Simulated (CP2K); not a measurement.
# CH2ClF (chlorofluoromethane): HF/3-21G

What is the vertical electron affinity of CH2ClF (chlorofluoromethane) at HF/3-21G? 

The results are computed with CP2K 2026.2.

**The experiment to reproduce.**

From NIST CCCBDB, for the gas: dipole moment 1.82 D.

How close the calculation comes is told below.

**1. Starting point**

CH2ClF has 5 atoms, charge 0, and is taken as a singlet. As SMILES, `FCCl`. The shape is that of a PBE0-D4/def2-TZVP optimisation.

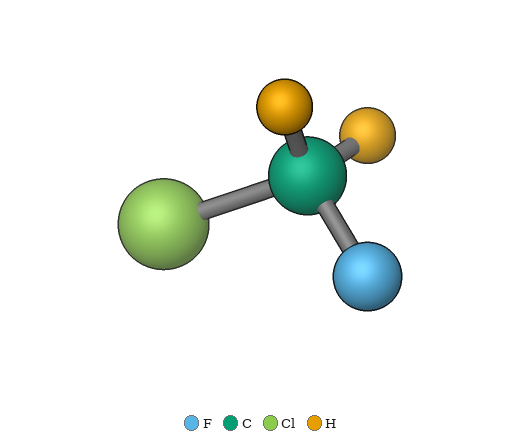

The structure, seen from a chosen angle (fluorine blue, carbon teal, chlorine green, hydrogen amber).

**2. A single-point energy at HF/3-21G**

File molecule.xyz:

```xyz
5

F     -0.970450     0.560520     0.766500
C      0.083560     0.089320     0.058070
Cl    -0.422970    -1.232890    -0.998060
H      0.832130    -0.302600     0.745580
H      0.477720     0.885670    -0.572080
```

File qs.inp:

```
&GLOBAL
    PROJECT_NAME qs
    RUN_TYPE ENERGY
    PRINT_LEVEL MEDIUM
&END GLOBAL

&FORCE_EVAL
    METHOD QUICKSTEP
    &DFT
        BASIS_SET_FILE_NAME ./3_21g.basis
        POTENTIAL_FILE_NAME POTENTIAL
        &QS
            METHOD GAPW
            EPS_DEFAULT 1.0E-10
        &END QS
        &MGRID
            CUTOFF 280
            REL_CUTOFF 50
            NGRIDS 4
        &END MGRID
        &POISSON
            PERIODIC NONE
            POISSON_SOLVER WAVELET
        &END POISSON
        &SCF
            SCF_GUESS ATOMIC
            EPS_SCF 1.0E-07
            MAX_SCF 150
            ADDED_MOS 3
            &DIAGONALIZATION
                ALGORITHM STANDARD
            &END DIAGONALIZATION
            &MIXING
                METHOD DIRECT_P_MIXING
                ALPHA 0.4
            &END MIXING
        &END SCF
        &XC
            &XC_FUNCTIONAL NONE
            &END XC_FUNCTIONAL
            &HF
                FRACTION 1
                &SCREENING
                    EPS_SCHWARZ 1.0E-10
                &END SCREENING
                &MEMORY
                    MAX_MEMORY 1050
                &END MEMORY
            &END HF
        &END XC
        &PRINT
            &MOMENTS
                PERIODIC F
                REFERENCE COM
                MAX_MOMENT 1
            &END MOMENTS
            &MO ON
                ENERGIES T
                OCCUPATION_NUMBERS T
                NDIGITS 6
                &EACH
                    QS_SCF 0
                &END EACH
                ADD_LAST NUMERIC
            &END MO
            &LOWDIN ON
            &END LOWDIN
            &HIRSHFELD OFF
            &END HIRSHFELD
            &MO_MOLDEN ON
                NDIGITS 8
            &END MO_MOLDEN
        &END PRINT
    &END DFT
    &SUBSYS
        &CELL
            ABC 12.1 12.1 12.1
            PERIODIC NONE
        &END CELL
        &TOPOLOGY
            COORD_FILE_NAME molecule.xyz
            COORD_FILE_FORMAT XYZ
            &CENTER_COORDINATES
            &END CENTER_COORDINATES
        &END TOPOLOGY
        &KIND F
            BASIS_SET 3-21G
            POTENTIAL ALL
            LEBEDEV_GRID 194
            RADIAL_GRID 100
        &END KIND
        &KIND C
            BASIS_SET 3-21G
            POTENTIAL ALL
            LEBEDEV_GRID 194
            RADIAL_GRID 100
        &END KIND
        &KIND Cl
            BASIS_SET 3-21G
            POTENTIAL ALL
            LEBEDEV_GRID 194
            RADIAL_GRID 100
        &END KIND
        &KIND H
            BASIS_SET 3-21G
            POTENTIAL ALL
            LEBEDEV_GRID 194
            RADIAL_GRID 100
        &END KIND
    &END SUBSYS
&END FORCE_EVAL
```

Command:

```bash
$ OMP_NUM_THREADS=1 cp2k.psmp qs.inp > qs.out
```

Log:

```text
CP2K| version string:                                       CP2K version 2026.2
[...]
 GLOBAL| Method name                                                        CP2K
[...]
 GLOBAL| Run type                                                         ENERGY
[...]
 DFT| Spin restricted Kohn-Sham (RKS) calculation                            RKS
 DFT| Multiplicity                                                             1
[...]
 DFT| Charge                                                                   0
[...]
 QS| Method:                                                                GAPW
[...]
 QS| Density cutoff [a.u.]:                                                140.0
[...]
 QS| Relative density cutoff [a.u.]:                                        25.0
[...]
                             - Atoms:                                          5
[...]
                             - Spherical basis functions:                     35
[...]
 Number of electrons:                                                         34
[...]
     1 P_Mix/Diag. 0.40E+00    1.5     0.53592955      -595.4716567480 -5.95E+02
[...]
    16 DIIS/Diag.  0.57E-07    0.6     0.00000003      -594.9891403359  2.27E-13
  *** SCF run converged in    16 steps ***
[...]
  Overlap energy of the core charge distribution:               0.00000181394004
  Self energy of the core charge distribution:               -335.33951061829742
  Core Hamiltonian energy:                                   -273.84163764663242
  Hartree energy:                                              90.91863049514609
  Exchange-correlation energy:                                  0.00000000000000
  Hartree-Fock Exchange energy:                               -43.47772854576903
[...]
                     Mulliken Population Analysis
 #  Atom  Element  Kind  Atomic population                           Net charge
       1     F        1          9.378506                             -0.378506
       2     C        2          6.161488                             -0.161488
       3     Cl       3         16.979402                              0.020598
       4     H        4          0.740302                              0.259698
       5     H        4          0.740302                              0.259698
 # Total charge                             34.000000                  0.000000
[...]
  Dipole moment [Debye]
    X=  0.2284847E+01 Y=  0.9274600E+00 Z=  0.2218235E+00  Total=      2.4758665
 ENERGY| Total FORCE_EVAL ( QS ) energy [hartree]           -594.989140335883576
[...]
```

It took 13 s on 1 thread of Arm Neoverse V2, shared host; peak memory 0.74 GiB.

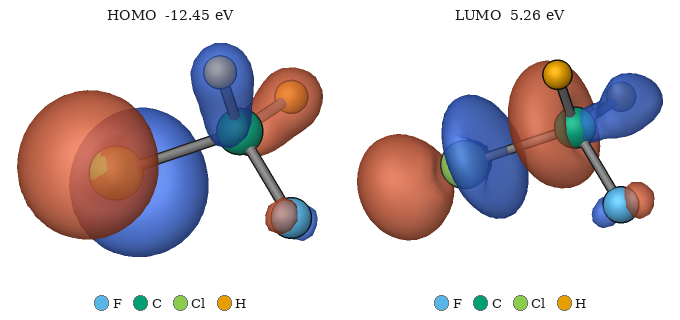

Frontier orbitals of this run, surfaces at ±0.2 Å^-3/2.

**3. The doublet anion at the same level**

File molecule.inp:

```
&global
   project molecule
   run_type ENERGY
   print_level MEDIUM
&end global

&force_eval
   method Quickstep
   &dft
      basis_set_file_name ./3_21g.basis
      potential_file_name POTENTIAL
      charge -1
      multiplicity 2
      lsd T
      &qs
         method GAPW
         eps_default 1.0E-10
      &end qs
      &mgrid
         cutoff 280
         rel_cutoff 50
         ngrids 4
      &end mgrid
      &poisson
         periodic NONE
         poisson_solver WAVELET
      &end poisson
      &scf
         scf_guess ATOMIC
         eps_scf 1.0E-07
         max_scf 150
         added_mos 3
         &diagonalization
            algorithm STANDARD
         &end diagonalization
         &mixing
            method DIRECT_P_MIXING
            alpha 0.4
         &end mixing
      &end scf
      &xc
         &xc_functional NONE
         &end xc_functional
         &hf
            fraction 1
            &screening
               eps_schwarz 1.0E-10
            &end screening
            &memory
               max_memory 1050
            &end memory
         &end hf
      &end xc
      &print
         &moments
            periodic F
            reference COM
            max_moment 1
         &end moments
         &mo ON
            energies T
            occupation_numbers T
            ndigits 6
            &each
               qs_scf 0
            &end each
            add_last NUMERIC
         &end mo
         &lowdin ON
         &end lowdin
         &hirshfeld OFF
         &end hirshfeld
      &end print
   &end dft
   &subsys
      &cell
         abc 12.1 12.1 12.1
         periodic NONE
      &end cell
      &coord
         F      5.148710     6.784130     6.932280
         C      6.202720     6.312930     6.223850
         Cl     5.696190     4.990720     5.167720
         H      6.951290     5.921010     6.911360
         H      6.596880     7.109280     5.593700
      &end coord
      &kind F
         basis_set 3-21G
         potential ALL
         lebedev_grid 194
         radial_grid 100
      &end kind
      &kind C
         basis_set 3-21G
         potential ALL
         lebedev_grid 194
         radial_grid 100
      &end kind
      &kind Cl
         basis_set 3-21G
         potential ALL
         lebedev_grid 194
         radial_grid 100
      &end kind
      &kind H
         basis_set 3-21G
         potential ALL
         lebedev_grid 194
         radial_grid 100
      &end kind
   &end subsys
&end force_eval
```

Command:

```bash
$ OMP_NUM_THREADS=1 cp2k.psmp -i molecule.inp -o molecule.out
```

Log:

```text
CP2K| version string:                                       CP2K version 2026.2
[...]
 GLOBAL| Method name                                                        CP2K
[...]
 GLOBAL| Run type                                                         ENERGY
[...]
 DFT| Spin unrestricted (spin-polarized) Kohn-Sham calculation               UKS
 DFT| Multiplicity                                                             2
[...]
 DFT| Charge                                                                  -1
[...]
 QS| Method:                                                                GAPW
[...]
 QS| Density cutoff [a.u.]:                                                140.0
[...]
 QS| Relative density cutoff [a.u.]:                                        25.0
[...]
                             - Atoms:                                          5
[...]
                             - Spherical basis functions:                     35
[...]
 Number of electrons:                                                         18
[...]
     1 P_Mix/Diag. 0.40E+00    1.5     4.08343765      -606.0913377427 -6.06E+02
[...]
    58 DIIS/Diag.  0.18E-07    0.8     0.00000010      -594.8311714298 -3.41E-13
  *** SCF run converged in    58 steps ***
[...]
  Overlap energy of the core charge distribution:               0.00000181394004
  Self energy of the core charge distribution:               -335.33951061829742
  Core Hamiltonian energy:                                   -273.08672455654568
  Hartree energy:                                              90.68896872617114
  Exchange-correlation energy:                                  0.00000000000000
  Hartree-Fock Exchange energy:                               -43.85267767127425
[...]
  Ideal and single determinant S**2 :                    0.750000       0.756882
[...]
                     Mulliken Population Analysis
 #  Atom  Element  Kind  Atomic population (alpha,beta) Net charge  Spin moment
       1     F        1         4.724337     4.738859    -0.463196    -0.014522
       2     C        2         3.401899     2.742543    -0.144442     0.659356
       3     Cl       3         8.959147     8.570402    -0.529549     0.388745
       4     H        4         0.457309     0.474098     0.068593    -0.016790
       5     H        4         0.457309     0.474098     0.068593    -0.016789
 # Total charge and spin       18.000000    17.000000    -1.000000     1.000000
[...]
  Dipole moment [Debye]
    X=  0.6607882E+00 Y=  0.1556702E+01 Z=  0.1226101E+01  Total=      2.0888480
 ENERGY| Total FORCE_EVAL ( QS ) energy [hartree]           -594.831171429818937
[...]
```

It took 51 s on 1 thread of Arm Neoverse V2, shared host; peak memory 0.78 GiB.

**4. Outcome**

At HF/3-21G:

| quantity | value |
| --- | --- |
| singlet CH2ClF: total energy | -594.98914 Eh |
| singlet CH2ClF: dipole moment | 2.48 D |
| singlet CH2ClF: HOMO energy | -12.45 eV |
| singlet CH2ClF: LUMO energy | 5.26 eV |
| singlet CH2ClF: HOMO–LUMO gap | 17.71 eV |
| doublet anion: total energy | -594.83117 Eh |
| doublet anion: HOMO energy (highest over α and β) | 3.26 eV |
| doublet anion: LUMO energy (lowest over α and β) | 13.57 eV |
| doublet anion: ⟨S²⟩ | 0.757 |
| vertical electron affinity (to the doublet anion) | -4.299 eV |

In words: The anion lies 4.30 eV (415 kJ/mol) above the neutral: the electron isn't bound at this level, and such a value depends on the basis. Without diffuse functions anions come out too high. Hartree–Fock misses the correlation that binds many anions. At HF/3-21G: Experiment gives 1.82 D for the dipole moment (NIST CCCBDB), so the computed value is 0.66 D (36 %) too high. The HOMO (doublet anion) lies at positive energy, 3.26 eV: the electron is unbound at this level or held by a compact basis; values depend on the basis.
